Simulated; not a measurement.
## Cs_Al in AlN (P6_3mc), charge +1

Aim: the structure, spin and electronic states of Cs_Al in AlN (P6_3mc) with charge +1. The model is a cell of 72 host atoms with 1 Al taken out and 1 Cs put in.

Program: an electronic-structure code. Level of theory: plane-wave PAW DFT, r2SCAN; relaxation and single points of a defect supercell at fixed charge in a uniform background. Results are calculated unless marked as measured.

### Step 1. The structure

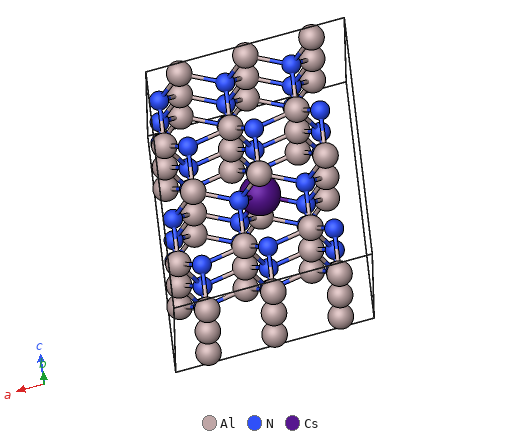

Start, viewed from a free direction; aluminium light grey, nitrogen blue, caesium purple. Some periodic images of atoms are drawn too.

The cell holds 72 atoms: 35 Al, 36 N and 1 Cs. Its edges and angles: a = 9.320 Å, b = 9.320 Å, c = 9.956 Å, α = 90.0°, β = 90.0°, γ = 120.0°. It derives from AlN (space group P6_3mc). Nearest the centre at fractional (0.444, 0.556, 0.500): Cs34 at 0.00 Å, N11 at 1.89 Å, N43 at 1.89 Å, N35 at 1.89 Å, N40 at 1.90 Å, Al9 at 3.07 Å, Al13 at 3.07 Å, Al41 at 3.07 Å. The cell carries charge +1.

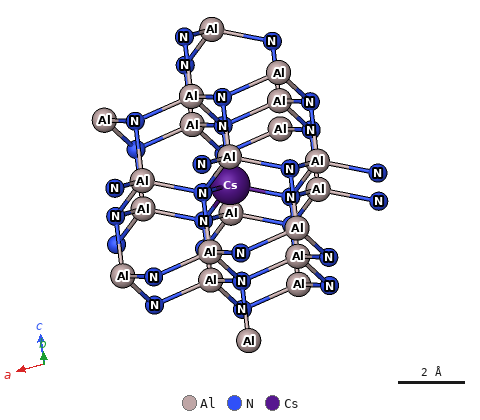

The atoms within 5 Å of the centre.

Coordinates:

```xyz
72
Lattice="9.3196 0.0000 0.0000 -4.6598 8.0710 0.0000 0.0000 0.0000 9.9565" Properties=species:S:1:pos:R:3 pbc="T T T"
Al    1.5533    0.8968    2.4852
Al    0.0000    1.7936    4.9743
N     1.5533    0.8968    4.3848
N     0.0000    1.7936    1.8957
Al    1.5533    0.8968    7.4634
Al    0.0000    1.7936    9.9525
N     1.5533    0.8968    9.3631
N     0.0000    1.7936    6.8739
Al    0.0000    3.5871    2.4852
Al   -1.5533    4.4839    4.9743
N     0.0000    3.5871    4.3848
N    -1.5533    4.4839    1.8957
Al    0.0000    3.5871    7.4634
Al   -1.5533    4.4839    9.9525
N     0.0000    3.5871    9.3631
N    -1.5533    4.4839    6.8739
Al   -1.5533    6.2774    2.4852
Al   -3.1065    7.1742    4.9743
N    -1.5533    6.2774    4.3848
N    -3.1065    7.1742    1.8957
Al   -1.5533    6.2774    7.4634
Al   -3.1065    7.1742    9.9525
N    -1.5533    6.2774    9.3631
N    -3.1065    7.1742    6.8739
Al    4.6598    0.8968    2.4852
Al    3.1065    1.7936    4.9743
N     4.6598    0.8968    4.3848
N     3.1065    1.7936    1.8957
Al    4.6598    0.8968    7.4634
Al    3.1065    1.7936    9.9525
N     4.6598    0.8968    9.3631
N     3.1065    1.7936    6.8739
Al    3.1065    3.5871    2.4852
Cs    1.5533    4.4839    4.9743
N     3.1065    3.5871    4.3848
N     1.5533    4.4839    1.8957
Al    3.1065    3.5871    7.4634
Al    1.5533    4.4839    9.9525
N     3.1065    3.5871    9.3631
N     1.5533    4.4839    6.8739
Al    1.5533    6.2774    2.4852
Al    0.0000    7.1742    4.9743
N     1.5533    6.2774    4.3848
N     0.0000    7.1742    1.8957
Al    1.5533    6.2774    7.4634
Al    0.0000    7.1742    9.9525
N     1.5533    6.2774    9.3631
N     0.0000    7.1742    6.8739
Al    7.7663    0.8968    2.4852
Al    6.2130    1.7936    4.9743
N     7.7663    0.8968    4.3848
N     6.2130    1.7936    1.8957
Al    7.7663    0.8968    7.4634
Al    6.2130    1.7936    9.9525
N     7.7663    0.8968    9.3631
N     6.2130    1.7936    6.8739
Al    6.2130    3.5871    2.4852
Al    4.6598    4.4839    4.9743
N     6.2130    3.5871    4.3848
N     4.6598    4.4839    1.8957
Al    6.2130    3.5871    7.4634
Al    4.6598    4.4839    9.9525
N     6.2130    3.5871    9.3631
N     4.6598    4.4839    6.8739
Al    4.6598    6.2774    2.4852
Al    3.1065    7.1742    4.9743
N     4.6598    6.2774    4.3848
N     3.1065    7.1742    1.8957
Al    4.6598    6.2774    7.4634
Al    3.1065    7.1742    9.9525
N     4.6598    6.2774    9.3631
N     3.1065    7.1742    6.8739
```

Known beforehand: the electronic dielectric constant, (4.49, 4.49, 4.72), and the static one, (8.15, 8.15, 9.65), computed on the host (DFPT, PBEsol, on the r2SCAN cell), and a cell off the functional's own equilibrium shifts the ionic part.

The cell's shortest repeat is 9.3 Å.

The run is spin-polarised, with the moment locked to 3 μB.

### Step 2. Relaxation, r2SCAN

Each atom starts 0.05 Å or so off its site in a random direction: a symmetric start keeps its symmetry, and would miss off-centre moves and Jahn–Teller distortions. Forces are taken at one point at (¼, ¼, ¼). The cell holds 1 electron fewer than the neutral one, with a uniform background that keeps it neutral on the whole. The moment is locked at 3 μB to get this spin state; other moments, where tried, are runs of their own.

qp1_M3.relax/input.yaml reads:

```yaml
crystal:
  lattice:
    - [3.10652185, 3.0e-08, 0.0]
    - [-1.55326095, 2.69032682, 0.0]
    - [0.0, 0.0, 4.97823886]
  atoms:
    - { symbol: Al, position: [0.66666667, 0.33333333, 0.49920333] }
    - { symbol: Al, position: [0.33333333, 0.66666667, 0.99920333] }
    - { symbol: "N", position: [0.66666667, 0.33333333, 0.88079667] }
    - { symbol: "N", position: [0.33333333, 0.66666667, 0.38079667] }
  supercell: [3, 3, 2]
  defects: [{ substitution: { at: 33, symbol: Cs } }]
total_charge: 1
basis:
  ecutwfc: 500
  xc_grid: 2
hamiltonian:
  xc: r2scan
  pseudopotentials: { kind: paw, paw: { folder: soft_1 } }
kpoints:
  mp_grid: { grid: [1, 1, 1], shift: [0.25, 0.25, 0.25] }
magnetization:
  spin_polarized: true
  initial_magnetization: 3
  spin_locking: { lock_magnetization: hard }
scf:
  occupations: { method: fixed }
  max_iter: 80
output:
  forces: true
  charged_corrections: { epsilon: [4.49, 4.49, 4.72], static_epsilon: [8.15, 8.15, 9.65] }
relax:
  f_tol: 0.02
  max_steps: 80
  random_displacement: { amplitude: 0.05, seed: 8894 }
checkpoint:
  write: "../qp1_M3.relax.run"
  compress: false
  write_wavefunctions: true
  write_every: 100000
```

On the command line:

```
dft run input.yaml --threads 4 --pin off --max-ram 15073MiB --backend cpu --events-out ev --progress --plain --runs-dir out
```

Numbers of over 12 decimals in the logs are rounded to 6 here.

Log:

```text
[... repeated set-up lines and file paths are left out, and long positions are rounded to six places ...]
Warning: This run holds its total moment fixed (magnetization.spin_locking.lock_magnetization: hard) and mixes its density by anderson or broyden (scf.mixing.algorithm, typed or taken by auto). [...]
Engine: dft, aarch64-unknown-linux-gnu
Pseudopotentials: kind: paw
Pseudopotential: Al, paw, valence charge 3, recommended cutoff 500 eV (meta_gga), soft_1/Al.paw
Pseudopotential: N, paw, valence charge 5, recommended cutoff 500 eV (meta_gga), soft_1/N.paw
Pseudopotential: Cs, paw, valence charge 9, recommended cutoff 500 eV (meta_gga), soft_1/Cs.paw
Functional definition: r2SCAN
  parameter k0 = 0.174
  parameter k1 = 0.065
  parameter a1 = 4.9479
  exchange = r2scan_x(k0 = k0, k1 = k1, a1 = a1)
  correlation = r2scan_c
Crystal: 72 atoms, lattice volume = 748.907 Å³
Basis set: ecut = 500 eV, 18913 PW (Γ), exchange–correlation on 144×144×150 points (8 copies of the dense FFT grid, shifted against one another)
Bands: 220, of which v1, the nominal top of the filled ones, is band 147 counted from 1 (146 counted from 0)
Symmetry: 1 space group operations
k-points: 1
Non-local potential: Al, projectors of the file, l = 0: 2, l = 1: 2, l = 2: 1
Non-local potential: N, projectors of the file, l = 0: 2, l = 1: 2, l = 2: 1
Non-local potential: Cs, projectors of the file, l = 0: 3, l = 1: 2, l = 2: 2, l = 3: 2
PAW form: soft (Blöchl's): semilocal exchange-correlation on the pseudo side does not see the compensation charge
PAW frozen core: Al, regenerated for the run's functional (the file was generated under x = pbe(κ = 0.804, μ = 0.219515), c = pbe(β = 0.066725))
PAW frozen core: N, regenerated for the run's functional (the file was generated under x = pbe(κ = 0.804, μ = 0.219515), c = pbe(β = 0.066725))
PAW frozen core: Cs, regenerated for the run's functional (the file was generated under x = pbe(κ = 0.804, μ = 0.219515), c = pbe(β = 0.066725))
PAW one-centre angular grid: Al, 302 points (default); XC on 160 Gauss nodes
PAW one-centre angular grid: N, 302 points (default); XC on 160 Gauss nodes
PAW one-centre angular grid: Cs, 302 points (default); XC on 160 Gauss nodes
Initial density: superposition of atomic densities (chi_scale 0.1, normalization cell, long waves kept (reshape's long-wave potential 0.18 eV rms))
Starting moments: Σ|m| = 3 μB on 72 of 72 sites
Initial wavefunctions: pseudopotential atomic-orbital guess
Functional: x = r2scan, c = r2scan; τ floored in thin density (d = 2e-4 eV/Å³)
SCF iter   1: F=—  HF=-38596.818038 eV  |F-HF|=—  |Δ(HF+E_count)|=         —  Δρ=7.05e-2 (↑7.05e-2 ↓6.83e-2)  dr2=1.74e2  dr2_τ=5.08e0  dr2_m=8.36e-1  M=3.000 μB ∫|m|=3.041 μB  β_m=1.20  ethr=3.10e-3  ⟨swp⟩=5.0  Hψ=1506  notcnv=0  defer=138
preconditioner: auto → Resta (q_TF=auto, 2.333 Å⁻¹)  ε∞=3.3  [insulator: Δε(μ)=1.392 eV  Ē_g=15.110 eV  n_scr=156 (ndim 8)  ℏωp=23.1 eV  f_vac=0.000  ε∞_Penn≈3.3]
spin=Collinear: Resta preconditioning applied to the charge; magnetization (m = ρ↑ − ρ↓) channel mixes plain (no charge-response kernel on spin).
SCF iter   2: F=—  HF=-38562.600495 eV  |F-HF|=—  |Δ(HF+E_count)|=    3.42e1  Δρ=3.56e-2 (↑3.56e-2 ↓3.54e-2)  dr2=4.80e1  dr2_τ=3.85e-1  dr2_m=1.67e-2  M=3.000 μB ∫|m|=3.183 μB  β_m=1.20  ethr=3.10e-3  ⟨swp⟩=3.0  Hψ=762  notcnv=0  defer=142  κ⁻¹=1.0e0(r=1)
SCF iter   3: F=—  HF=-38557.281135 eV  |F-HF|=—  |Δ(HF+E_count)|=    5.32e0  Δρ=1.76e-2 (↑1.76e-2 ↓1.75e-2)  dr2=6.13e0  dr2_τ=6.01e-2  dr2_m=8.93e-3  M=3.000 μB ∫|m|=3.248 μB  β_m=1.20  ethr=3.10e-3  ⟨swp⟩=3.0  Hψ=684  notcnv=0  defer=143  κ⁻¹=6.7e-2(r=2)
SCF iter   4: F=—  HF=-38557.888712 eV  |F-HF|=—  |Δ(HF+E_count)|=   6.08e-1  Δρ=1.19e-2 (↑1.19e-2 ↓1.17e-2)  dr2=2.11e0  dr2_τ=3.07e-2  dr2_m=3.17e-3  M=3.000 μB ∫|m|=3.205 μB  β_m=1.20  ethr=2.09e-3  ⟨swp⟩=2.0  Hψ=467  notcnv=0  defer=142  κ⁻¹=6.7e-3(r=3)
SCF iter   5: F=—  HF=-38558.055128 eV  |F-HF|=—  |Δ(HF+E_count)|=   1.66e-1  Δρ=2.02e-3 (↑1.86e-3 ↓2.02e-3)  dr2=7.29e-2  dr2_τ=1.30e-3  dr2_m=6.11e-3  M=3.000 μB ∫|m|=3.154 μB  β_m=1.20  ethr=7.21e-4  ⟨swp⟩=2.5  Hψ=460  notcnv=0  defer=143  κ⁻¹=5.5e-4(r=4)
SCF iter   6: F=—  HF=-38558.073501 eV  |F-HF|=—  |Δ(HF+E_count)|=   1.84e-2  Δρ=9.62e-4 (↑9.62e-4 ↓9.20e-4)  dr2=2.21e-2  dr2_τ=2.87e-4  dr2_m=2.08e-4  M=3.000 μB ∫|m|=3.161 μB  β_m=1.20  ethr=2.49e-5  ⟨swp⟩=2.0  Hψ=673  notcnv=0  defer=143  κ⁻¹=2.3e-4(r=5)
SCF iter   7: F=—  HF=-38558.075633 eV  |F-HF|=—  |Δ(HF+E_count)|=   2.13e-3  Δρ=4.89e-4 (↑4.43e-4 ↓4.89e-4)  dr2=3.15e-3  dr2_τ=6.67e-5  dr2_m=1.20e-4  M=3.000 μB ∫|m|=3.170 μB  β_m=1.20  ethr=7.53e-6  ⟨swp⟩=3.0  Hψ=607  notcnv=0  defer=143  κ⁻¹=1.6e-5(r=6)
SCF iter   8: F=—  HF=-38558.075891 eV  |F-HF|=—  |Δ(HF+E_count)|=   2.58e-4  Δρ=2.27e-4 (↑2.27e-4 ↓2.18e-4)  dr2=8.56e-4  dr2_τ=1.40e-5  dr2_m=6.15e-6  M=3.000 μB ∫|m|=3.164 μB  β_m=1.20  ethr=1.08e-6  ⟨swp⟩=2.0  Hψ=674  notcnv=0  defer=143  κ⁻¹=4.5e-6(r=7)
SCF iter   9: F=—  HF=-38558.076115 eV  |F-HF|=—  |Δ(HF+E_count)|=   2.24e-4  Δρ=8.86e-5 (↑8.62e-5 ↓8.86e-5)  dr2=1.79e-4  dr2_τ=2.21e-6  dr2_m=1.99e-6  M=3.000 μB ∫|m|=3.164 μB  β_m=1.20  ethr=2.92e-7  ⟨swp⟩=2.5  Hψ=561  notcnv=0  defer=143  κ⁻¹=1.3e-6(r=8)
SCF iter  10: F=—  HF=-38558.076154 eV  |F-HF|=—  |Δ(HF+E_count)|=   3.98e-5  Δρ=2.78e-5 (↑2.78e-5 ↓2.77e-5)  dr2=1.66e-5  dr2_τ=3.78e-7  dr2_m=6.55e-7  M=3.000 μB ∫|m|=3.164 μB  β_m=1.20  ethr=6.11e-8  ⟨swp⟩=2.0  Hψ=599  notcnv=0  defer=143  κ⁻¹=6.9e-7(r=8)
SCF iter  11: F=-38558.076152 eV  HF=-38558.076156 eV  |F-HF|=3.52e-6  |Δ(HF+E_count)|=   1.14e-6  Δρ=1.91e-5 (↑1.84e-5 ↓1.91e-5)  dr2=6.01e-6  dr2_τ=1.38e-7  dr2_m=9.95e-8  M=3.000 μB ∫|m|=3.164 μB  ethr=3.41e-9  ⟨swp⟩=3.0  Hψ=1034  notcnv=0
SCF 1 converged in 11 iterations: F = -38558.076152 eV  dr2 = 6.01e-6
  greatest PAW one-centre occupation: 0.953 electrons in one spin orbital (limit 2), on the Cs atom at site 33 (counted from 0), in its partial waves of l = 0
relax step   1: F+E_penalty+E_count = -38558.07615209 eV  Δ(F+E_penalty+E_count) = +0.000e0 eV  max|allowed force component| = 9.097e0 eV/Å  Δτ_max = 0.0000 Å  (11 SCF iters, dr2 threshold 1.00e-5 eV, accepted)
[... the SCF cycles and remarks between the steps are left out from here to the last step ...]
relax step   2: F+E_penalty+E_count = -38564.62021056 eV  Δ(F+E_penalty+E_count) = -6.544e0 eV  max|allowed force component| = 4.081e0 eV/Å  Δτ_max = 0.1949 Å  (9 SCF iters, dr2 threshold 1.00e-4 eV, accepted)
[...]
SCF iter   2: F=—  HF=-38568.193356 eV  |F-HF|=—  |Δ(HF+E_count)|=   3.09e-4  Δρ=6.45e-5 (↑6.45e-5 ↓5.25e-5)  dr2=7.39e-5  dr2_τ=5.10e-7  dr2_m=1.55e-6  M=3.000 μB ∫|m|=3.273 μB  β_m=1.20  ethr=6.27e-8  ⟨swp⟩=2.0  Hψ=751  notcnv=0  defer=140  κ⁻¹=1.0e0(r=1)
SCF iter   3: F=—  HF=-38568.192823 eV  |F-HF|=—  |Δ(HF+E_count)|=   5.32e-4  Δρ=3.80e-5 (↑3.65e-5 ↓3.80e-5)  dr2=3.02e-5  dr2_τ=1.94e-7  dr2_m=9.55e-8  M=3.000 μB ∫|m|=3.274 μB  β_m=1.20  ethr=2.52e-8  ⟨swp⟩=2.0  Hψ=416  notcnv=0  defer=138  κ⁻¹=6.0e-2(r=2)
SCF iter   4: F=—  HF=-38568.192822 eV  |F-HF|=—  |Δ(HF+E_count)|=   1.66e-6  Δρ=1.41e-5 (↑1.41e-5 ↓1.28e-5)  dr2=3.71e-6  dr2_τ=3.45e-8  dr2_m=5.90e-8  M=3.000 μB ∫|m|=3.274 μB  β_m=1.20  ethr=1.03e-8  ⟨swp⟩=2.0  Hψ=538  notcnv=0  defer=138  κ⁻¹=8.6e-3(r=3)
SCF iter   5: F=—  HF=-38568.192822 eV  |F-HF|=—  |Δ(HF+E_count)|=   3.65e-7  Δρ=6.47e-6 (↑6.47e-6 ↓6.28e-6)  dr2=8.45e-7  dr2_τ=8.02e-9  dr2_m=1.09e-8  M=3.000 μB ∫|m|=3.274 μB  β_m=1.20  ethr=1.27e-9  ⟨swp⟩=2.0  Hψ=558  notcnv=0  defer=138  κ⁻¹=2.8e-3(r=4)
SCF iter   6: F=—  HF=-38568.192822 eV  |F-HF|=—  |Δ(HF+E_count)|=   1.64e-7  Δρ=3.33e-6 (↑2.79e-6 ↓3.33e-6)  dr2=1.64e-7  dr2_τ=1.67e-9  dr2_m=2.35e-9  M=3.000 μB ∫|m|=3.274 μB  β_m=1.20  ethr=2.88e-10  ⟨swp⟩=2.0  Hψ=523  notcnv=0  defer=138  κ⁻¹=2.3e-4(r=5)
SCF iter   7: F=-38568.192822 eV  HF=-38568.192822 eV  |F-HF|=8.47e-9  |Δ(HF+E_count)|=   2.98e-8  Δρ=1.08e-6 (↑1.08e-6 ↓9.65e-7)  dr2=1.72e-8  dr2_τ=3.05e-10  dr2_m=3.92e-10  M=3.000 μB ∫|m|=3.274 μB  ethr=3.41e-11  ⟨swp⟩=3.0  Hψ=1034  notcnv=0
SCF 13 converged in 7 iterations: F = -38568.192822 eV  dr2 = 1.72e-8
relax step  13: F+E_penalty+E_count = -38568.19282230 eV  Δ(F+E_penalty+E_count) = -1.551e-4 eV  max|allowed force component| = 5.411e-3 eV/Å  Δτ_max = 0.0051 Å  (7 SCF iters, accepted)
NSCF: frozen V_eff on 1 k-points
the band table was solved once a step of the walk had ended and its energy, with any forces and stress, was formed, with the checks that follow a solve (2426 applications of the Hamiltonian). They found nothing against the state; [...]
iter 1 solved again at ethr=5.89e-12 eV; its pass at ethr=3.10e-3 eV (dr2=1.73e-8 eV) is discarded
SCF iter   1: F=—  HF=-38568.192822 eV  |F-HF|=—  |Δ(HF+E_count)|=         —  Δρ=1.08e-6 (↑1.08e-6 ↓9.65e-7)  dr2=1.72e-8  dr2_τ=3.05e-10  dr2_m=3.91e-10  M=3.000 μB ∫|m|=3.274 μB  β_m=1.20  ethr=5.89e-12  ⟨swp⟩=1.0  Hψ=1220  notcnv=0
SCF iter   2: F=-38568.192822 eV  HF=-38568.192822 eV  |F-HF|=5.40e-9  |Δ(HF+E_count)|=   4.85e-9  Δρ=7.29e-7 (↑7.29e-7 ↓7.24e-7)  dr2=9.42e-9  dr2_τ=1.11e-10  dr2_m=1.16e-11  M=3.000 μB ∫|m|=3.274 μB  ethr=5.88e-12  ⟨swp⟩=2.0  Hψ=741  notcnv=0
SCF 14 converged in 2 iterations: F = -38568.192822 eV  dr2 = 9.42e-9
NSCF: frozen V_eff on 1 k-points
the band table was solved once a step of the walk had ended and its energy, with any forces and stress, was formed, with the checks that follow a solve (1601 applications of the Hamiltonian). They found nothing against the state; [...]
SCF converged after 2 iterations
Stability not checked: this state was not tested for a lower state beside it, because the mixer in use, unlike msr1, does not test its closes by its own steps (another_mixer; see scf.mixing.algorithm and scf.lower_state_search)
Magnetization: 3.0000 μB (148.0000 up, 145.0000 down)
Absolute magnetization: 3.2736 μB (∫|ρ↑−ρ↓|, with the PAW one-centre terms)
Spin contamination: 0.0190 ħ² per cell (⟨S²⟩ above its minimum at these occupations)
Per-site moments (μB) at R_I (Å): [(2.5991874987030502e-5, 0.769931), (-0.00130325, 0.761484), (0.00301232, 0.772770), [... 69 left out ...]
Free energy (F): -38568.192822 eV
Harris-Foulkes:  -38568.192822 eV  (|F-HF|=5.40e-9)
Internal energy: -38568.192822 eV  (E = F + TS)
E sigma→0 (E₀):  -38568.192822 eV
Fermi energy:    7.987391 (↑ 7.979387, ↓ 7.987391) eV
--- Per-component energies (eV) ---
  E_band       = 466.690683
  E_kinetic    = 5812.623556
  E_local      = -7575.395037  (includes V_loc(G=0)·N_el)
  E_nonlocal   = 1590.439344
  E_hartree    = 2829.180374
  E_xc         = -3599.412781
  E_vxc        = -4360.640724  (∫ρ·V_xc dr)
  E_paw        = -26392.762632  (= ΣΔE_a)
  E_vpaw       = -889.571776  (= ΣTr[D̂ρ^β])
  E_aug_tail   = 0.000341  (compensation charges beyond the density's cutoff)
  E_vtau       = 230.874542  (kinetic-family band-sum trace: ∫τ·v_τ [+ j·A + Jᵃ·Aᵃ] dr)
  E_ewald      = -11229.747751
  E_core_change = -3.118236  (= ΣΔE_core)
  E_smearing   = -0.000000  (= −TS)
  E_closure    = 0.000000  (closes the sum)
  E_deformation_potential = 17.741588  (in the stress; not in F)
  Σ components = -38568.192822   (vs F -38568.192822, Δ=0.00e0)
--- Forces (eV/Å), atoms counted from 1 ---
  atom   1  Al    -0.00050018    -0.00010953     0.00016534
  atom   2  Al     0.00154409    -0.00017617     0.00169399
  [... 6 atoms left out ...]
  atom   9  Al    -0.00334276     0.00011356    -0.00318384
  [... 1 atom left out ...]
  atom  11  N     -0.00188177    -0.00066286    -0.00094459
  [... 1 atom left out ...]
  atom  13  Al     0.00178355    -0.00271695    -0.00004404
  [... 20 atoms left out ...]
  atom  34  Cs    -0.00147184    -0.00037632     0.00492445
  atom  35  N      0.00038716     0.00099227    -0.00155281
  [... 1 atom left out ...]
  atom  37  Al    -0.00115498     0.00096687    -0.00320283
  [... 2 atoms left out ...]
  atom  40  N      0.00223198    -0.00144680    -0.00574206
  atom  41  Al    -0.00036958     0.00148613    -0.00270734
  [... 1 atom left out ...]
  atom  43  N      0.00132334     0.00181960    -0.00128713
  [... 1 atom left out ...]
  atom  45  Al     0.00305543    -0.00027043    -0.00168259
  [... 27 atoms left out ...]
  max |Σ_I F_I| component: 3.53e-2 eV/Å
--- Charged-cell corrections in eV (Makov–Payne, q = +1.000 e, ε = [8.150, 8.150, 9.650]) ---
  F (periodic)     = -38568.192822  (uncorrected; the corrections below are reported, never added to it)
  E_corr1          = +0.262777  (monopole, q²α_M/2ε̄L, of the cell on which ε is isotropic)
  F Makov-Payne    = -38567.930045  (F + E_corr1; no measured alignment; for a localised charge, not one spread in a band: unchecked)
  no potential alignment in this run, which stands beside a crystal: run the host's input off dft write-host-input, and read the two finished runs by dft place-levels (neither reads a slab, a wire or a sheet, whose cell leaves a vacuum)
--- Band table (eV) ---
  k-point 0 ↑: bands = ["-13.9323", "-8.6921", "-8.4306", "-8.2592", [... 212 left out ...] "18.3056", "18.4037", "18.5333", "18.6372"]
  k-point 0 ↓: bands = ["-13.6073", "-8.4498", "-8.1834", "-8.1082", [... 212 left out ...] "18.3434", "18.4349", "18.6094", "18.7138"]
--- Relaxed structure (13 steps of the walk, 11 accepted, 0 SCFs on fresh bases) ---
  F+E_penalty+E_count = -38568.19282230 eV   max|allowed force component| = 5.411e-3 eV/Å
  atoms:
    - { symbol: Al, position: [0.221537, 0.109941, 0.248578] }
    - { symbol: Al, position: [0.103417, 0.212655, 0.501279] }
    [... 6 atoms left out ...]
    - { symbol: Al, position: [0.217124, 0.441661, 0.228757] }
    [... 1 atom left out ...]
    - { symbol: N, position: [0.167375, 0.416578, 0.418050] }
    [... 1 atom left out ...]
    - { symbol: Al, position: [0.215310, 0.440896, 0.766242] }
    [... 20 atoms left out ...]
    - { symbol: Cs, position: [0.443357, 0.556449, 0.506769] }
    - { symbol: N, position: [0.581294, 0.418346, 0.418218] }
    [... 1 atom left out ...]
    - { symbol: Al, position: [0.558533, 0.441093, 0.766144] }
    [... 2 atoms left out ...]
    - { symbol: N, position: [0.444261, 0.555326, 0.763037] }
    - { symbol: Al, position: [0.557972, 0.782531, 0.228757] }
    [... 1 atom left out ...]
    - { symbol: N, position: [0.583110, 0.832317, 0.418004] }
    [... 1 atom left out ...]
    - { symbol: Al, position: [0.558688, 0.784305, 0.766227] }
    [... 27 atoms left out ...]
```

Run time: 6.2 min. Hardware: 4 threads of Arm Neoverse V1, shared host; peak memory 2.7 GiB.

(Continued in part 2 of 2.)

[Logs are printed without paths, hosts, clocks, repeated set-up lines and the standing remarks that a program may print on its own settings, such as how far it seeks lower states.]

[Hosts, paths, dates, database ids (printed as entryN), source tags and the programs' standing remarks are cut or masked in the printed files.]

[A defect's name tells the site on which it was built; relaxed atoms can leave that site.]

[For some hosts the program warned that the k-mesh of the response run may be too coarse for force constants and the static dielectric constant; such warnings are not shown here.]
